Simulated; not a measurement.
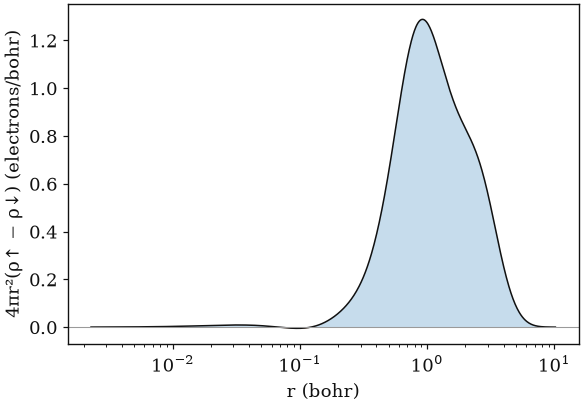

System: Ti⁺ (Z = 22, 21 electrons), configuration [Ar] 3d2 4s1 (high spin). The calculation used the in-house radial solver at this level: scalar-relativistic Kohn-Sham, PBE, spin-polarised, spherical densities, point nucleus.

The plot shows the radial spin density.

> Read the plot.

The curve integrates to 3 unpaired electrons, held by 3d (+2) and 4s (+1). Its largest value, 1.29 electrons/bohr, lies near r = 0.92 bohr. Regions of the opposite sign are negligible.

Time and hardware: the run behind this took 0.2 s (wall time) on one thread (processor not recorded).
